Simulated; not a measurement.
# The vacancy V_O in ThSiO4 (I4_1/amd) at charge 0, part 2 of 2

Aim: the structure, spin and electronic states of V_O in ThSiO4 (I4_1/amd) with charge 0. The model is a cell of 48 host atoms with 1 O taken out.

Plane-wave PAW DFT, r2SCAN; relaxation and single points of a defect supercell.

So far: Set-up; Relaxation, r2SCAN.

### 3. Single point on the relaxed structure

Level of this step: plane-wave PAW DFT, r2SCAN; single point of a neutral defect supercell on the structure relaxed with r2SCAN.

This run also reports how far each state near the gap is spread.

q0.point/input.yaml reads:

```yaml
crystal:
  checkpoint: "../q0.relax.run"
  host: checkpoint
basis:
  ecutwfc: 500
  xc_grid: 2
hamiltonian:
  xc: r2scan
kpoints:
  mp_grid: { grid: [1, 1, 1] }
scf:
  occupations: { method: fermi_dirac, width: 0.01 }
  max_iter: 60
output:
  forces: true
  eigenvalues: true
  charged_corrections:
    epsilon: [3.7, 3.7, 3.93]
    static_epsilon: [14.53, 14.53, 12.47]
    defect_position: [0.494476, 0.670693, 0.505524]
  eigenstates: { localisation: true }
  populations: true
  band_densities: [{ bands: [v1, v1] }, { bands: [c1, c1] }]
  write_density: true
  write_potential: true
  volumetric_format: npy
checkpoint:
  read: "../q0.relax.run"
  write: "../q0.point.run"
  compress: false
  write_wavefunctions: false
  write_every: 100000
```

Started as:

```console
$ dft run input.yaml --threads 4 --pin off --max-ram 7536MiB --backend cpu --events-out ev --progress --plain --runs-dir out
```

Numbers of over 12 decimals in the logs are rounded to 6 here.

The log of the run:

```text
[...]
crystal.checkpoint: the structure is that of <dir>, a `relax` run, at its step 7: its result, under r2scan at a charge of 0 e; 47 atoms read, 0 with a starting moment; crystal.structure_sha256 for this input is
Th: projections on atomic orbitals take those of the free atom [Xe 4f14 5d10] 5f0 6s2 6p6 6d2 7s2, of charge +0.00 (hamiltonian.pseudopotentials.projection_atoms); [...]
[...]
Crystal: 47 atoms, lattice volume = 647.190 Å³
Basis set: ecut = 500 eV, 16423 PW (Γ), exchange–correlation on 144×144×150 points (8 copies of the dense FFT grid, shifted against one another)
Bands: 204, of which v1, the nominal top of the filled ones, is band 157 counted from 1 (156 counted from 0)
Symmetry: 1 space group operations
[...]
k-points: 1
[...]
SCF iter   2: F=-128782.319810 eV  HF=-128782.319810 eV  |F-HF|=5.37e-9  |Δ(HF+E_count)|=   8.03e-9  Δρ=1.03e-6  dr2=7.72e-9  dr2_τ=3.34e-10  ethr=5.49e-12  ⟨swp⟩=8.0  Hψ=1087  notcnv=0
SCF 1 converged in 2 iterations: F = -128782.319810 eV  dr2 = 7.72e-9
[...]
SCF converged after 2 iterations
Free energy (F): -128782.319810 eV
[...]
Internal energy: -128782.319810 eV  (E = F + TS)
E sigma→0 (E₀):  -128782.319810 eV
Fermi energy:    10.894540 eV
[...]
--- Forces (eV/Å), atoms counted from 1 ---
  atom   1  Th     0.00586904     0.01085073    -0.00126229
  atom   2  Th     0.00939811     0.00140435     0.01243004
  [... 1 atom left out ...]
  atom   4  Th    -0.00304761     0.00174335     0.00839682
  [... 1 atom left out ...]
  atom   6  Th    -0.01501050     0.00208308     0.00654536
  [... 4 atoms left out ...]
  atom  11  Si    -0.00908970    -0.00061316    -0.00198200
  [... 8 atoms left out ...]
  atom  20  O      0.00677519    -0.00047583     0.00131116
  [... 4 atoms left out ...]
  atom  25  O      0.00554419     0.00027559     0.00074409
  atom  26  O     -0.00234759     0.00145513     0.00206067
  [... 3 atoms left out ...]
  atom  30  O     -0.01320833    -0.00066541    -0.01410604
  [... 2 atoms left out ...]
  atom  33  O     -0.00277802     0.00202848    -0.01025936
  [... 8 atoms left out ...]
  atom  42  O     -0.00541252     0.00006993     0.00166596
  [... 3 atoms left out ...]
  atom  46  O     -0.00133390    -0.00179221    -0.00813140
  [... 1 atom left out ...]
  max |Σ_I F_I| component: 5.67e-4 eV/Å
--- Band table (eV) ---
[...]
--- Löwdin populations: 47 sites ---
  site symbol       q [e]
     0     Th     10.6207
     1     Th     10.6193
  [... 1 atom left out ...]
     3     Th     10.7281
  [... 1 atom left out ...]
     5     Th     10.6884
  [... 4 atoms left out ...]
    10     Si      2.9290
  [... 8 atoms left out ...]
    19      O      6.6981
  [... 4 atoms left out ...]
    24      O      6.6982
    25      O      6.7035
  [... 3 atoms left out ...]
    29      O      6.6731
  [... 2 atoms left out ...]
    32      O      6.6747
  [... 8 atoms left out ...]
    41      O      6.7028
  [... 3 atoms left out ...]
    45      O      6.6747
  [... 1 atom left out ...]
  spilling = 0.007317 (of n_electrons = 314.000000)
--- Band densities, each state counted as filled ---
  window                                       electrons  max residual (eV)  cut levels
  bands: [v1, v1]                               2.000000             1.0e-9           0
  bands: [c1, c1]                               2.000000             1.3e-5           0
```

The job ended after 5.8 s (4 threads of Arm Neoverse V1, shared host; peak memory 0.98 GiB).

States next to the filling edge at the first k-point, on the run's own zero (eigenstates.tsv). The participation number counts the atoms that a state is spread over, of 47; bands count from 0.

```
spin  band  energy (eV)  occupation  participation  largest share on  share
both   151        6.775        2.00           23.5               O30   0.10
both   152        6.828        2.00           11.2               O32   0.11
both   153        6.890        2.00           10.5               O31   0.11
both   154        7.011        2.00           17.8               O33   0.10
both   155        7.061        2.00           22.9               O33   0.08
both   156        9.136        2.00            4.1              Si11   0.47
both   157       12.655        0.00            6.1               Th6   0.34
both   158       12.674        0.00            5.0               Th6   0.40
both   159       12.789        0.00           11.8               Th6   0.20
both   160       12.902        0.00            8.3               Th6   0.23
both   161       12.910        0.00            9.7               Th3   0.17
```

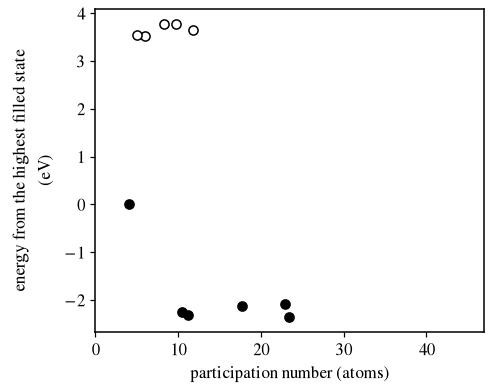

States next to the filling edge at the first k-point: energy against spread. Filled marks are occupied, open marks empty.

Under r2SCAN at the zone centre alone, the highest filled state is spread over 4 of 47 atoms, and the lowest empty one, 3.52 eV above it, is spread over 6 of 47 atoms.

Löwdin populations of the atoms near the centre, and their excess over far atoms of the same element, which can also hold differences between inequivalent host sites (the log counts sites from 0):

```
atom  distance from the centre (Å)  electrons  excess
Si11                          1.46      2.929   0.652
 Th6                          2.38     10.688   0.065
 O30                          2.49      6.673  -0.030
 Th4                          2.51     10.728   0.104
 O33                          2.73      6.675  -0.028
 O46                          2.74      6.675  -0.028
 O42                          2.80      6.703   0.000
 O20                          3.03      6.698  -0.005
```

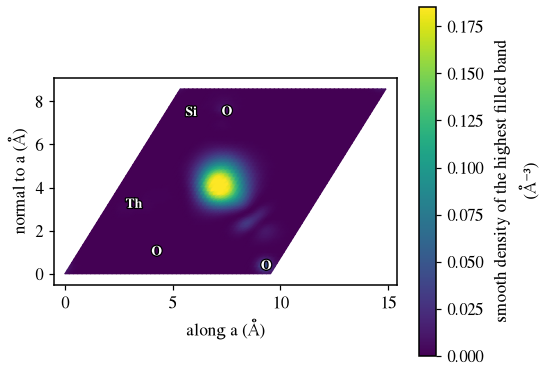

Smooth density of the highest filled band in the ac plane at fractional y = 0.671, through the centre, with atoms of Th and Si and O within 0.45 Å of it.

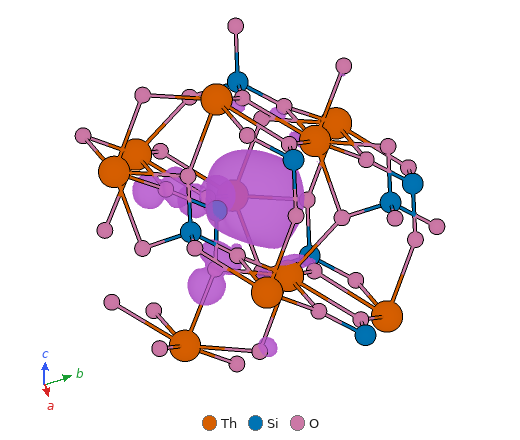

Surface of smooth density of the highest filled band = 0.024 Å⁻³, which holds about 70 % of the integral of its size. Atoms within 5.5 Å of the centre are drawn.

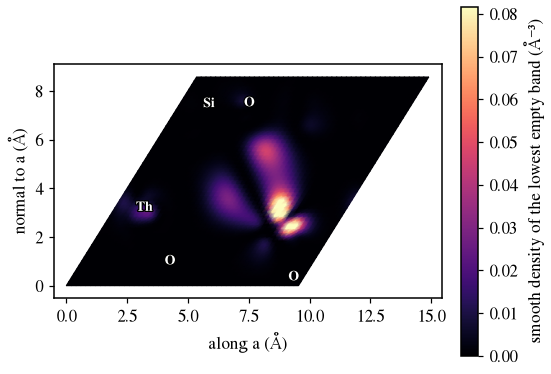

Smooth density of the lowest empty band in the ac plane at fractional y = 0.671, through the centre, with atoms of Th and Si and O within 0.45 Å of it.

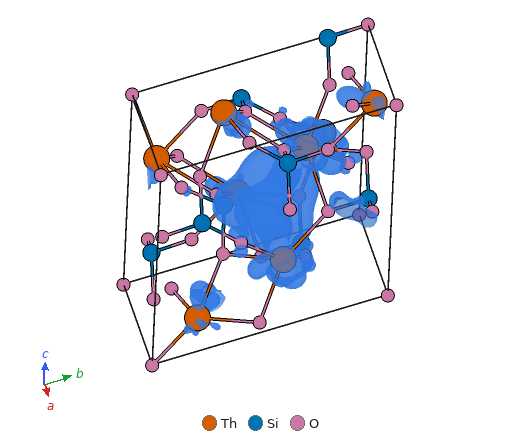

Surface of smooth density of the lowest empty band = 0.014 Å⁻³, which holds about 70 % of the integral of its size. Bonds to atoms that aren't drawn are left out.

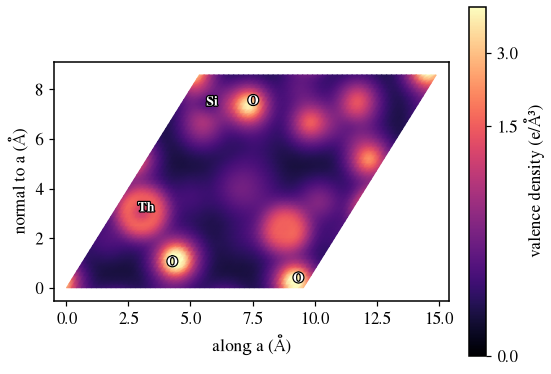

Valence density in the ac plane at fractional y = 0.671, through the centre, with atoms of Th and Si and O within 0.45 Å of it. It is the smooth field of the valence electrons, not physical close to the nuclei. The colour scale is stretched toward low values.

From the caveats of place-levels on the r2SCAN run of this state at the zone centre alone, each cut to its opening words:

- charge 0: its only k-point is the zone centre, where a defect's energies can be off by tenths of an eV or more
- charge 0: the far atoms show a dipole or second moment of the defect's charge, for which the correction takes or leaves out 0.128 eV: further moments aren't read, and [...]

### 4. Results

| Property | Result |
| --- | --- |
| charge | 0 |
| total moment | none, the run has no spin polarisation |
| energy gained in the first finished relaxation of this state as set up | 3.30 eV, from the randomly displaced start |
| largest displacement from the ideal sites | 0.19 Å |
| atoms nearest to the centre | Si 1.46, Th 2.38, O 2.49, Th 2.51, O 2.73, O 2.74 Å |
| highest filled state at the first k-point | spread over 4 of 47 atoms |
| lowest empty state at the first k-point | 3.52 eV above it, spread over 6 of 47 atoms |

**Reading.** At charge 0 the cell relaxes by 3.30 eV from its start (a figure that depends in part on that start) in its first finished relaxation; after the last one (r2SCAN) atoms stand up to 0.19 Å from the ideal sites; at the first k-point the highest filled state is spread over 4 of 47 atoms and the lowest empty one lies 3.52 eV above it. place-levels (r2SCAN) holds charge 0 at 0 μB, and puts (+1/0) at 2.34 eV and (0/−1) at 5.48 eV above the valence top, with a gap of 5.62 eV. The energy fell by 3.304 eV from the randomly displaced start; against the sites as typed, Si11 ends farthest off, by 0.19 Å, once the mean shift is taken out. What this leaves open: sampling at the zone centre alone can move energies of charged and open-shell states by tenths of an eV or more in cells of this size; r2SCAN makes the gap too small and tends to spread out bound carriers; spin–orbit coupling, which can matter with heavy atoms, is left out.

[Logs are printed without paths, hosts, clocks, repeated set-up lines and the standing remarks that a program may print on its own settings, such as how far it seeks lower states.]

[Hosts, paths, dates, database ids (printed as entryN), source tags and the programs' standing remarks are cut or masked in the printed files.]

[A defect's name tells the site on which it was built; relaxed atoms can leave that site.]

[For some hosts the program warned that the k-mesh of the response run may be too coarse for force constants and the static dielectric constant; such warnings are not shown here.]
